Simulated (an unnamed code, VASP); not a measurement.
**SnS2: VASP beside the unnamed code**

One calculation is typed for both programs; each brings its own data sets and cutoff. How far apart do they land? The cell comes out of the VASP series on this material, whose earlier steps may have relaxed, scaled or displaced it; both programs get it as it stands.

Main program and level: unnamed code; plane waves, with VASP 6.6.1 beside it; relaxation of cell and atoms at LDA.

**1. The starting structure**

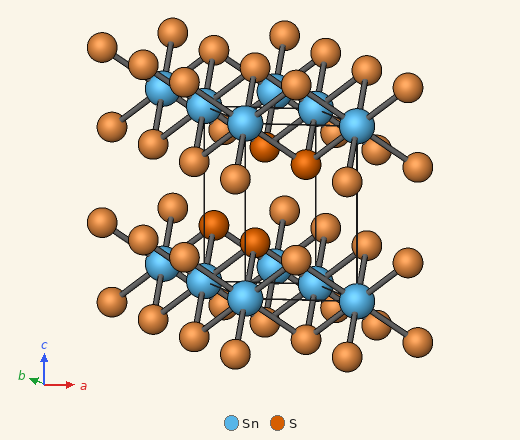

The starting structure, seen from a free direction (tin blue, sulfur orange). 1×2×1 cells are drawn. Some periodic images of atoms are drawn too.

Structure file:

```cif
data_structure
_symmetry_space_group_name_H-M 'P 1'
_symmetry_Int_Tables_number 1
_cell_length_a 3.6306
_cell_length_b 3.6306
_cell_length_c 5.6999
_cell_angle_alpha 90.000
_cell_angle_beta 90.000
_cell_angle_gamma 120.000
_cell_volume 65.07
loop_
_atom_site_label
_atom_site_type_symbol
_atom_site_fract_x
_atom_site_fract_y
_atom_site_fract_z
_atom_site_occupancy
Sn1 Sn 0.00000 0.00000 0.00000 1
S2 S 0.66667 0.33333 0.74259 1
S3 S 0.33333 0.66667 0.25741 1
```

**2. The unnamed code: relaxation of cell and atoms, LDA**

The unnamed code runs on its default PAW (the set named soft_2) files.

The relaxed volume is the usual yardstick between codes: its relative difference is about their pressure difference at one cell divided by the bulk modulus.

Input file input.yaml:

```yaml
crystal:
  lattice:
    - [3.6306377574, 0.0, 0.0]
    - [-1.8153188787, 3.1442245298, 0.0]
    - [0.0, 0.0, 5.6999477146]
  atoms:
    - { symbol: Sn, position: [0.0, 0.0, 0.0] }
    - { symbol: S, position: [0.6666666667, 0.3333333333, 0.7425911458] }
    - { symbol: S, position: [0.3333333333, 0.6666666667, 0.2574088542] }
hamiltonian:
  xc: lda
  pseudopotentials: { kind: paw }
kpoints:
  mp_grid: { grid: [8, 8, 4] }
scf:
  occupations: { method: gaussian, width: 0.03 }
relax:
  f_tol: 0.01
  max_steps: 60
  cell: { stress_tol: 0.05 }
output:
  forces: true
  stress: true
  write_density: true
  write_potential: true
  elf: true
  volumetric_format: npy
```

The run is started by

```
$ dft run input.yaml --threads 4 --pin off --max-ram 9216MiB --backend cpu --events-out ev --progress --plain --runs-dir out
```

Numbers of over 12 decimals in the logs are rounded to 6 here.

Log:

```text
Engine: dft, aarch64-unknown-linux-gnu
Pseudopotentials: kind: paw
Pseudopotential: Sn, paw, valence charge 14, recommended cutoff 420 eV (normal), Sn.paw
Pseudopotential: S, paw, valence charge 6, recommended cutoff 420 eV (normal), S.paw
Functional definition: SPW92
  exchange = slater_x
  correlation = pw_c
Crystal: 3 atoms, lattice volume = 65.068 Å³
Basis set: ecut = 420 eV, 1243 PW (Γ)
Bands: 17, of which v1, the nominal top of the filled ones, is band 13 counted from 1 (12 counted from 0)
Symmetry: 12 space group operations
Space group: P-3m1 (ITA 164), of the structure as read, at distance tolerance 4.0e-5 Å
k-points: 35 of 256
Non-local potential: Sn, projectors of the file, l = 0: 2, l = 1: 2, l = 2: 2, l = 3: 2
Non-local potential: S, projectors of the file, l = 0: 2, l = 1: 2, l = 2: 2
PAW form: soft (Blöchl's): semilocal exchange-correlation on the pseudo side does not see the compensation charge
PAW frozen core: Sn, regenerated for the run's functional, and the local potential with it (the file was generated under x = pbe(κ = 0.804, μ = 0.219515), c = pbe(β = 0.066725))
PAW frozen core: S, regenerated for the run's functional, and the local potential with it (the file was generated under x = pbe(κ = 0.804, μ = 0.219515), c = pbe(β = 0.066725))
PAW one-centre angular grid: Sn, 590 points (default); XC on 64 Gauss nodes
PAW one-centre angular grid: S, 110 points (default); XC on 64 Gauss nodes
Initial density: superposition of atomic densities (neutral atoms: chi_scale 0, normalization atom), corrected by the library's trained network
Initial wavefunctions: pseudopotential atomic-orbital guess
Functional: x = slater, c = lda
SCF iter   1: F=—  HF=-7619.813512 eV  |F-HF|=—  |Δ(HF+E_count)|=         —  Δρ=7.67e-3  dr2=3.89e-2  ethr=1.77e-3  ⟨swp⟩=6.4  Hψ=3541  notcnv=0
preconditioner: auto → Resta (q_TF=auto, 2.341 Å⁻¹)  ε∞=3.2  [insulator: Δε(μ)=1.085 eV  Ē_g=15.991 eV  σ=0.030 eV  W_gap=1.00  n_scr=22 (ndim 8)  ℏωp=23.5 eV  f_vac=0.014  D(μ)=0.00/eV (n_scr^D=0)  ε∞_Penn≈3.2]
SCF iter   2: F=—  HF=-7619.801669 eV  |F-HF|=—  |Δ(HF+E_count)|=   1.18e-2  Δρ=3.49e-3  dr2=5.26e-3  ethr=1.50e-4  ⟨swp⟩=2.2  Hψ=1034  notcnv=0
SCF iter   3: F=—  HF=-7619.800070 eV  |F-HF|=—  |Δ(HF+E_count)|=   1.60e-3  Δρ=7.07e-4  dr2=2.54e-4  ethr=2.02e-5  ⟨swp⟩=2.0  Hψ=1165  notcnv=0
SCF iter   4: F=—  HF=-7619.800013 eV  |F-HF|=—  |Δ(HF+E_count)|=   5.63e-5  Δρ=1.98e-4  dr2=2.27e-5  ethr=9.78e-7  ⟨swp⟩=2.1  Hψ=888  notcnv=0
SCF iter   5: F=—  HF=-7619.800010 eV  |F-HF|=—  |Δ(HF+E_count)|=   3.03e-6  Δρ=3.81e-5  dr2=1.20e-6  ethr=8.73e-8  ⟨swp⟩=2.5  Hψ=1075  notcnv=0
SCF iter   6: F=-7619.800011 eV  HF=-7619.800011 eV  |F-HF|=3.22e-8  |Δ(HF+E_count)|=   2.60e-7  Δρ=1.02e-5  dr2=7.40e-8  ethr=3.85e-10  ⟨swp⟩=9.3  Hψ=3998  notcnv=0
SCF 1 converged in 6 iterations: F = -7619.800011 eV  dr2 = 7.40e-8
  greatest PAW one-centre occupation: 0.994 electrons in one spin orbital (limit 2), on the Sn atom at site 0 (counted from 0), in its partial waves of l = 2
relax step   1: F+E_penalty+E_count = -7619.80001056 eV  Δ(F+E_penalty+E_count) = +0.000e0 eV  max|allowed force component| = 4.818e-3 eV/Å  Δτ_max = 0.0000 Å  P = +0.073 GPa  Ω = 65.068 Å³  (6 SCF iters, dr2 threshold 1.00e-7 eV, accepted)
[...]
relax step   2: F+E_penalty+E_count = -7619.79997891 eV  Δ(F+E_penalty+E_count) = +3.165e-5 eV  max|allowed force component| = 4.483e-3 eV/Å  Δτ_max = 0.0010 Å  P = -0.033 GPa  Ω = 65.180 Å³  energy of the carried Pulay correction = -3.467e-5 eV  (4 SCF iters, dr2 threshold 2.01e-8 eV, accepted)
[...]
relax step   3: F+E_penalty+E_count = -7619.80001161 eV  Δ(F+E_penalty+E_count) = -3.270e-5 eV  max|allowed force component| = 9.020e-5 eV/Å  Δτ_max = 0.0012 Å  P = -0.002 GPa  Ω = 65.117 Å³  energy of the carried Pulay correction = -1.497e-5 eV  (4 SCF iters, dr2 threshold 7.16e-9 eV, accepted)
[...]
relax step   4: F+E_penalty+E_count = -7619.80002770 eV  Δ(F+E_penalty+E_count) = -1.609e-5 eV  max|allowed force component| = 1.074e-4 eV/Å  Δτ_max = 0.0000 Å  P = -0.002 GPa  Ω = 65.117 Å³  stress off target by 4.22e-3 GPa  SCF on the basis re-selected at this cell (its energy is not comparable with the rows above)  (4 SCF iters)
basis re-selected at this cell: Δ(F+E_penalty+E_count) = -1.609e-5 eV, ΔP = +0.000 GPa vs the last step (what re-selecting the basis moved, of the pressure what is left beyond the Pulay correction that the steps carried, after the strain that the cell walked since its last selection, with what the two solves' SCF thresholds leave and, on support functions, any second-order correction that the steps lacked; it is no m [...]
SCF converged after 4 iterations
Free energy (F): -7619.800028 eV
Harris-Foulkes:  -7619.800028 eV  (|F-HF|=7.28e-12)
Internal energy: -7619.800028 eV  (E = F + TS)
E sigma→0 (E₀):  -7619.800028 eV
Fermi energy:    7.621839 eV
--- Per-component energies (eV) ---
  E_band       = -110.629889
  E_kinetic    = 403.315022
  E_local      = -1498.471821  (includes V_loc(G=0)·N_el)
  E_nonlocal   = 33.369792
  E_hartree    = 799.579702
  E_xc         = -570.060808
  E_vxc        = -272.709831  (∫ρ·V_xc dr)
  E_paw        = -5138.374030  (= ΣΔE_a)
  E_vpaw       = -375.292531  (= ΣTr[D̂ρ^β])
  E_aug_tail   = 0.000002  (compensation charges beyond the density's cutoff)
  E_ewald      = -1649.889180
  E_core_change = 0.731293  (= ΣΔE_core)
  E_smearing   = -0.000000  (= −TS)
  E_closure    = -0.000000  (closes the sum)
  Σ components = -7619.800028   (vs F -7619.800028, Δ=0.00e0)
--- Forces (eV/Å), atoms counted from 1 ---
  atom   1  Sn     0.00000000     0.00000000     0.00000000
  atom   2  S      0.00000000     0.00000000     0.00010743
  atom   3  S      0.00000000    -0.00000000    -0.00010743
  max |Σ_I F_I| component: 1.85e-17 eV/Å
--- Stress (GPa, compression-positive) ---
       -0.000219       0.000000       0.000000
        0.000000      -0.000219      -0.000000
        0.000000      -0.000000      -0.004218
  P = ⅓ Tr σ = -0.0016 GPa (-0.016 kbar)
--- Band table (eV; the first three rows and the last of 35) ---
  k-point 0: bands = [... 9 lower, 6.2099, 6.4636, 6.4636, 7.0536, 8.6207, 10.3093, 12.1976, 12.1976]
  k-point 1: bands = [... 9 lower, 6.1329, 6.1329, 6.5792, 6.5792, 9.4544, 10.3718, 12.0108, 12.0108]
  k-point 2: bands = [... 9 lower, 6.0843, 6.0843, 6.6676, 6.6676, 9.9794, 10.4176, 11.8384, 11.8384]
  k-point 34: bands = [... 9 lower, 2.7449, 3.4727, 6.5328, 6.6403, 9.7481, 11.9881, 12.1711, 13.6060]
--- Relaxed structure (3 steps of the walk, 3 accepted, 1 SCFs on fresh bases) ---
  F+E_penalty+E_count = -7619.80002770 eV   max|allowed force component| = 1.074e-4 eV/Å   (the final SCF, on the basis selected at the relaxed cell)
  cell:  # Å, volume = 65.1166 Å³
    - [3.632296, 0.0, 0.0]
    - [-1.816148, 3.145661, 0.0]
    - [0.0, 0.0, 5.698996]
  atoms:
    - { symbol: Sn, position: [0, 0, 0] }
    - { symbol: S, position: [0.666667, 0.333333, 0.742568] }
    - { symbol: S, position: [0.333333, 0.666667, 0.257432] }
```

Run time: 2.5 s. Hardware: 4 threads of Arm Neoverse V1, shared host; peak memory 0.37 GiB.

**3. VASP: relaxation of cell and atoms, LDA**

The same cell, functional (in two slightly different forms), mesh and smearing now go to VASP, with its own data sets and cutoff.

Lines of VASP's logs that name or quote its potential files are left out.

Input file INCAR:

```
SYSTEM = SnS2
PREC = Accurate
ENCUT = 450
EDIFF = 1E-06
NELM = 100
ISMEAR = 0
SIGMA = 0.03
LREAL = .FALSE.
ALGO = Normal
GGA = CA
NBANDS = 19
LORBIT = 11
LWAVE = .FALSE.
LCHARG = .FALSE.
KPAR = 4
IBRION = 2
NSW = 50
ISIF = 3
EDIFFG = -0.006
```

Input file POSCAR:

```
SnS2
1.0
    3.6306377574      0.0000000000      0.0000000000
   -1.8153188787      3.1442245298      0.0000000000
    0.0000000000      0.0000000000      5.6999477146
Sn S
1 2
Direct
    0.0000000000      0.0000000000      0.0000000000
    0.6666666667      0.3333333333      0.7425911458
    0.3333333333      0.6666666667      0.2574088542
```

Input file KPOINTS:

```
Automatic mesh
0
Gamma
8 8 4
0 0 0
```

The projector-augmented-wave data sets are Sn_d and S (LDA family, release 64).

The run is started by

```
$ mpirun -np 4 vasp_std
```

Log:

```text
[banner, memory and clock lines left out]
running    4 mpi-ranks, on    1 nodes
 distrk:  each k-point on    1 cores,    4 groups
 distr:  one band on    1 cores,    1 groups

 POSCAR found type information on POSCAR SnS
 POSCAR found :  2 types and       3 ions
 LDA part: xc-table for (Slater(with rela. corr.)+CA(PZ))
 , standard interpolation
 POSCAR, INCAR and KPOINTS ok, starting setup
 FFT: planning ... GRIDC
 FFT: planning ... GRID_SOFT
 FFT: planning ... GRID
 WAVECAR not read
 entering main loop
       N       E                     dE             d eps       ncg     rms          rms(c)
DAV:   1     0.194588365293E+03    0.19459E+03   -0.11673E+04  1388   0.152E+03
DAV:   2     0.557440268598E+01   -0.18901E+03   -0.18216E+03  1483   0.376E+02
DAV:   3    -0.149027832672E+02   -0.20477E+02   -0.19965E+02  1628   0.114E+02
DAV:   4    -0.155724718677E+02   -0.66969E+00   -0.66846E+00  1645   0.220E+01
DAV:   5    -0.155918717772E+02   -0.19400E-01   -0.19398E-01  1881   0.370E+00    0.892E+00
DAV:   6    -0.151219632403E+02    0.46991E+00   -0.93334E-01  2044   0.108E+01    0.625E+00
DAV:   7    -0.150771575508E+02    0.44806E-01   -0.26326E-01  1672   0.328E+00    0.180E+00
DAV:   8    -0.150723967954E+02    0.47608E-02   -0.26033E-02  1820   0.157E+00    0.612E-01
DAV:   9    -0.150719835859E+02    0.41321E-03   -0.20269E-03  1534   0.343E-01    0.154E-01
DAV:  10    -0.150719796232E+02    0.39627E-05   -0.33242E-04  1745   0.124E-01    0.693E-02
DAV:  11    -0.150719803263E+02   -0.70308E-06   -0.23764E-05  1480   0.313E-02    0.130E-02
DAV:  12    -0.150719799334E+02    0.39293E-06   -0.17535E-06   988   0.985E-03
   1 F= -.15071980E+02 E0= -.15071980E+02  d E =-.150720E+02
 curvature:   0.00 expect dE= 0.000E+00 dE for cont linesearch  0.000E+00
 trial: gam= 0.00000 g(F)=  0.307E-06 g(S)=  0.329E-04 ort = 0.000E+00 (trialstep = 0.100E+01)
 search vector abs. value=  0.333E-04
 bond charge predicted
       N       E                     dE             d eps       ncg     rms          rms(c)
DAV:   1    -0.150722215659E+02   -0.24124E-03   -0.58604E-03  1739   0.117E+00    0.999E-02
DAV:   2    -0.150720266339E+02    0.19493E-03   -0.40331E-04  1754   0.314E-01    0.420E-02
DAV:   3    -0.150719736057E+02    0.53028E-04   -0.14925E-04  1766   0.186E-01    0.114E-02
DAV:   4    -0.150719721887E+02    0.14169E-05   -0.10371E-05  1408   0.273E-02    0.559E-03
DAV:   5    -0.150719714702E+02    0.71859E-06   -0.40899E-07   767   0.111E-02
   2 F= -.15071971E+02 E0= -.15071971E+02  d E =0.846321E-05
 trial-energy change:    0.000008  1 .order    0.000006   -0.000033    0.000045
 step:   0.4246(harm=  0.4246)  dis= 0.00004  next Energy=   -15.071987 (dE=-0.706E-05)
 bond charge predicted
       N       E                     dE             d eps       ncg     rms          rms(c)
DAV:   1    -0.150720668166E+02   -0.94628E-04   -0.19438E-03  1718   0.676E-01    0.584E-02
DAV:   2    -0.150720017742E+02    0.65042E-04   -0.13486E-04  1742   0.182E-01    0.246E-02
DAV:   3    -0.150719841147E+02    0.17660E-04   -0.50096E-05  1760   0.108E-01    0.642E-03
DAV:   4    -0.150719836580E+02    0.45666E-06   -0.32971E-06  1059   0.157E-02
   3 F= -.15071984E+02 E0= -.15071984E+02  d E =-.372463E-05
 curvature:  -0.21 expect dE=-0.400E-06 dE for cont linesearch -0.154E-07
 trial: gam= 0.01003 g(F)=  0.368E-06 g(S)=  0.152E-05 ort = 0.155E-05 (trialstep = 0.885E+00)
 search vector abs. value=  0.192E-05
 reached required accuracy - stopping structural energy minimisation
```

Parts of OUTCAR (step 3):

```text
ion  position               nearest neighbor table
   1  0.000  0.000  0.000-   2 2.56   3 2.56   3 2.56   2 2.56   2 2.56   3 2.56
   2  0.667  0.333  0.743-   1 2.56   1 2.56   1 2.56
   3  0.333  0.667  0.257-   1 2.56   1 2.56   1 2.56

  LATTYP: Found a hexagonal cell.
 ALAT       =     3.6306377574
 C/A-ratio  =     1.5699577032

 Subroutine GETGRP returns: Found 12 space group operations
 (whereof 12 operations were pure point group operations)

The static configuration has the point symmetry D_3d.

 Found     35 irreducible k-points:

   k-points           NKPTS =     35   k-points in BZ     NKDIM =     35   number of bands    NBANDS=     19

   dimension x,y,z NGX =    28 NGY =   28 NGZ =   40
   dimension x,y,z NGXF=    56 NGYF=   56 NGZF=   80

   ENCUT  =  450.0 eV  33.07 Ry    5.75 a.u.   6.28  6.28  9.86*2*pi/ulx,y,z

   NELECT =      26.0000    total number of electrons

 k-points in reciprocal lattice and weights: Automatic mesh
   0.00000000  0.00000000  0.00000000       0.004
   0.12500000 -0.00000000  0.00000000       0.023
   0.25000000 -0.00000000  0.00000000       0.023
   0.37500000  0.00000000  0.00000000       0.023
   0.50000000 -0.00000000  0.00000000       0.012
   0.12500000  0.12500000  0.00000000       0.023
   0.25000000  0.12500000  0.00000000       0.047
   0.37500000  0.12500000  0.00000000       0.047
   0.25000000  0.25000000  0.00000000       0.023
[...]
0.25000000  0.25000000  0.50000000       0.023
   0.37500000  0.25000000  0.50000000       0.023

 average (electrostatic) potential at core
       1-101.1314       2 -85.9094       3 -85.9094

 E-fermi :   5.3810

 k-point     1 :       0.0000    0.0000    0.0000
  band No.  band energies     occupation
    ...
      9       4.3823      2.00000
     10       4.3823      2.00000
     11       4.6355      2.00000
     12       4.6355      2.00000
     13       5.2110      2.00000
     14       6.8391      0.00000
     15       8.4955      0.00000
     16      10.3890      0.00000
     17      10.3890      0.00000
     18      14.0869      0.00000
    ...

 k-point     2 :       0.1250   -0.0000    0.0000
  band No.  band energies     occupation
    ...
      9       2.9905      2.00000
     10       3.8067      2.00000
     11       3.9842      2.00000
     12       4.8950      2.00000
     13       5.1931      2.00000
     14       7.7068      0.00000
     15       9.2207      0.00000
     16      10.1101      0.00000
     17      10.6820      0.00000
     18      13.2924      0.00000
    ...

 k-point     3 :       0.2500   -0.0000    0.0000
  band No.  band energies     occupation
    ...
      9       1.4004      2.00000
     10       2.7437      2.00000
     11       3.0838      2.00000
     12       4.9254      2.00000
     13       4.9286      2.00000
     14       7.5923      0.00000
     15       9.5852      0.00000
     16      11.0506      0.00000
     17      11.2168      0.00000
     18      12.0603      0.00000
    ...

  Total        0.0037109      0.0037109     -0.0081716      0.0000000      0.0000000      0.0000000
  in kB        0.0913282      0.0913282     -0.2011088      0.0000000      0.0000000      0.0000000
  external PRESSURE =      -0.0061508 kB  Pullay stress =       0.0000000 kB

  energy-cutoff  :      450.00
  volume of cell :       65.10
      direct lattice vectors                 reciprocal lattice vectors
     3.631395560 -0.000000000 -0.000000000     0.275376225  0.158988538  0.000000000
    -1.815697780  3.144880806  0.000000000     0.000000000  0.317977075  0.000000000
     0.000000000  0.000000000  5.700469293     0.000000000  0.000000000  0.175424153

 POSITION                                       TOTAL-FORCE (eV/Angst)
 -----------------------------------------------------------------------------------
     -1.81570      3.14488      5.70047        -0.000000      0.000000      0.000000
      1.81570      1.04829      4.23308         0.000000     -0.000000      0.001953
     -0.00000      2.09659      1.46739         0.000000      0.000000     -0.001953
 -----------------------------------------------------------------------------------
    total drift:                               -0.000000      0.000000     -0.000000

  FREE ENERGIE OF THE ION-ELECTRON SYSTEM (eV)
  ---------------------------------------------------
  free  energy   TOTEN  =       -15.0719836580 eV

  energy  without entropy=      -15.0719836580  energy(sigma->0) =      -15.07198366

 reached required accuracy - stopping structural energy minimisation

 total charge
# of ion       s       p       d       tot
------------------------------------------
    1        1.041   1.088  10.152  12.281
    2        1.367   2.323   0.000   3.689
    3        1.367   2.323   0.000   3.689
--------------------------------------------------
tot          3.774   5.734  10.152  19.660

[... 3 further parts left out ...]
```

**4. Side by side**

Known differences besides the PAW data sets themselves: the two LDA forms differ slightly; both relaxations stop at a tolerance, which leaves soft axes loose, and VASP keeps its plane-wave basis; the cutoff is 420 eV in the unnamed code and 450 eV in VASP; the unnamed code makes its cores anew for this functional, VASP keeps those of its LDA data sets; the unnamed code adds a Pulay correction to the stress that steers its cell, VASP none. Total energies have different zeros and are not compared.

The two programs side by side:

```
                                         quantity  unnamed  VASP  difference
                                      volume (Å³)   65.12  65.10     +0.02 %
edge a after relaxation, in the typed setting (Å)   3.632  3.631     +0.02 %
edge c after relaxation, in the typed setting (Å)   5.699  5.700     -0.03 %
```

The walks stopped with 0.00 GPa left in the unnamed code and 0.00 GPa in VASP; each walk ends within a tolerance, so the volume difference is uncertain by about these residues over the bulk modulus, most in soft cells.

**5. What came out**

```yaml
difference_in_edge_c_after_relaxation_in_the_typed_setting_relaxation_of_cell_and_atoms_lda: -0.026 %
```

**Reading.** The difference in edge c after relaxation, in the typed setting is -0.026 % (relaxation of cell and atoms, LDA), within the 1.2 % picked in this series as the mark of a large difference, as far as the stopping tolerances let one tell. Differences of this kind measure data sets and numerical settings, not the functional's error against experiment.

[Lines on the potential files, build, host, timing and source positions are cut from VASP's logs without a mark.]

[Logs are printed without paths, hosts, clocks, repeated set-up lines and the standing remarks that a program may print on its own settings, such as how far it seeks lower states.]

[Hosts, paths, dates, database ids (printed as entryN), source tags and the programs' standing remarks are cut or masked in the printed files.]
